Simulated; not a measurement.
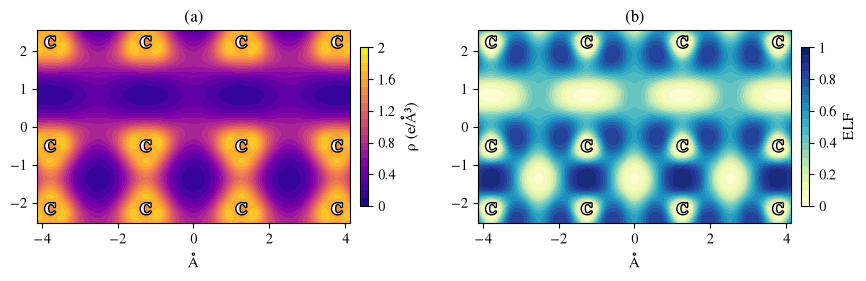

The picture shows: C. (a) valence electron density; (b) electron localisation function on the (100) plane of the conventional cell.

Space group P6₃/mmc; computed pressure about −21 GPa in this cell; PAW files of the earlier set (soft_1).

Level of theory: DFT PBE, scalar-relativistic, plane waves, PAW.

Describe what can be read from this map.

- The plane passes through C nuclei.
- Atoms just off the plane (C, 0.7 Å away) can leave unmarked features too.
- C–C (1.66 Å): ρ is about 1.3 e/Å³ halfway; the ELF peaks at about 0.95 between the atoms; a shared electron pair.
- Between the atoms the lowest density in this plane is 0.12 e/Å³.

Does the calculation give a band gap?

It is gapped, with a Kohn–Sham gap of 3.7 eV on the k-point mesh (the band edges may lie off the mesh, which would make the gap smaller).

The PBE relaxation behind this (4 atoms in its input) took 3.5 s of wall time on one thread of Intel Xeon 6975P-C (Granite Rapids), with a peak memory of 0.35 GiB. The host was shared, so the time is rough. The program was a development build.
